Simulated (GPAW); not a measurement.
Consider Zr on a B site (antisite) in ZrB.

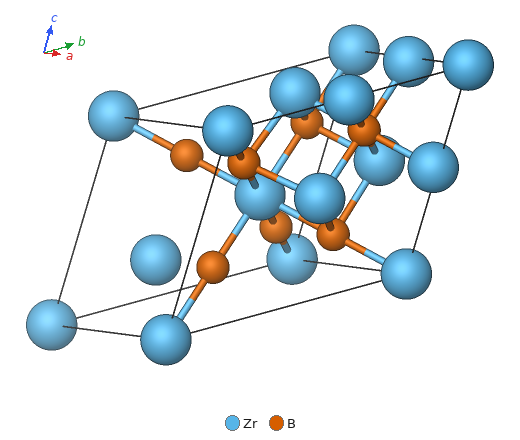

The structure (zirconium blue, boron orange). Bonds to atoms that aren't drawn are left out. Some periodic images of atoms are drawn too.

```cif
data_structure
_symmetry_space_group_name_H-M 'P 1'
_symmetry_Int_Tables_number 1
_cell_length_a 6.5761
_cell_length_b 6.5761
_cell_length_c 6.5761
_cell_angle_alpha 60.000
_cell_angle_beta 60.000
_cell_angle_gamma 60.000
_cell_volume 201.09
loop_
_atom_site_label
_atom_site_type_symbol
_atom_site_fract_x
_atom_site_fract_y
_atom_site_fract_z
_atom_site_occupancy
Zr1 Zr 0.00000 0.00000 0.00000 1
Zr2 Zr 0.98621 0.98621 0.51379 1
Zr3 Zr 0.98621 0.51379 0.98621 1
Zr4 Zr 0.51379 0.98621 0.98621 1
Zr5 Zr 0.98621 0.51379 0.51379 1
Zr6 Zr 0.51379 0.98621 0.51379 1
Zr7 Zr 0.51379 0.51379 0.98621 1
Zr8 Zr 0.50000 0.50000 0.50000 1
Zr9 Zr 0.25000 0.25000 0.25000 1
B10 B 0.25000 0.25000 0.75000 1
B11 B 0.25000 0.75000 0.25000 1
B12 B 0.75000 0.25000 0.25000 1
B13 B 0.25000 0.75000 0.75000 1
B14 B 0.75000 0.25000 0.75000 1
B15 B 0.75000 0.75000 0.25000 1
B16 B 0.75000 0.75000 0.75000 1
```

Absorber: atom 9, with 6 Zr at 2.45 Å (octahedral; the defect atom itself). Method: GPAW, PBE, excited-electron core hole (neutral cell), 16-atom cell with 6.6 Å between holes, 5×5×5 k points, dipole transitions, Gaussian full width 1.57 eV up to 4 eV, rising linearly to 3.5 eV at 25 eV.

Question: What does the Zr L₃ edge look like?

Main maxima up to 27 eV above the zero (height): 1.6 eV (2.45), 6.0 eV (1.23), 11.4 eV (0.79) and 16.8 eV (0.93). At an L edge the dipole rule selects empty d (and weakly s) states on the absorber, and the strong line at the onset measures the empty part of its d band. 

The Zr L₃ spectrum (energy from the lowest empty level; intensity scaled to a mean of 1 over the first 20 eV):

```
E (eV)  intensity
  -2.0       0.00
  -0.5       0.49
   1.0       2.36
   2.5       2.12
   4.0       0.71
   5.5       1.13
   7.0       1.08
   8.5       0.60
  10.0       0.54
  11.5       0.78
  13.0       0.63
  14.5       0.65
  16.0       0.89
  17.5       0.89
  19.0       0.73
  20.5       0.68
  22.0       0.64
  23.5       0.55
  25.0       0.45
  26.5       0.43
```

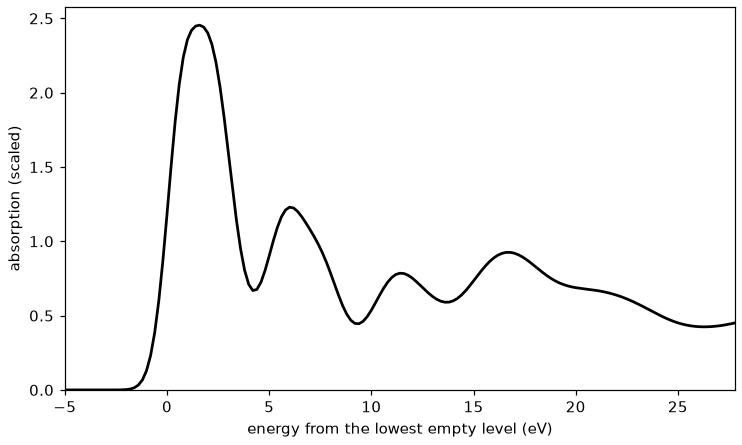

The Zr L₃ edge.

The hole lies in one spin channel, while the script sums the empty states of both and takes the lower zero; where the two channels are split, this blurs and shifts the curve. Only the L₃ part is meant: spin–orbit coupling of the core level isn't computed and the L₂ copy isn't added. The script folds with a Gaussian, whereas the core hole's own line is a Lorentzian, so the onset is too steep and the first peak too high. The starting moments shrank to 0.00 μB or less, so this is hardly a magnetic state. In so small a cell the defects form an ordered array, and no site is far from one.

Wall times of the underlying runs (GPAW, PBE, spin-polarised, Zr9B7, 16 atoms, cutoff 400 eV), all on 4 MPI ranks of Arm Neoverse V1, shared host:

| run | k-mesh | spectrum's k-mesh | empty bands | core hole | wall time |
| --- | --- | --- | --- | --- | --- |
| SCF | 5×5×5 | – | – | – | 1.7 min |
| core-level spectrum | 4×4×4 | 5×5×5 | 141 | XCH | 3.2 min |

[Banner, clock and machine lines of the logs are left out without a mark of their own.]

[Logs are printed without paths, hosts, clocks, repeated set-up lines and the standing remarks that a program may print on its own settings, such as how far it seeks lower states.]

[Hosts, paths, dates, database ids (printed as entryN), source tags and the programs' standing remarks are cut or masked in the printed files.]

[Lists of maxima count a maximum above −3 eV only where it reaches 4 % of the highest in the window and stands out from its surroundings by 2 % of it (1.5 % where it reaches 55 %); shoulders and weaker maxima are passed over, and of the rest the first, up to two pre-edge ones and the few strongest are named.]
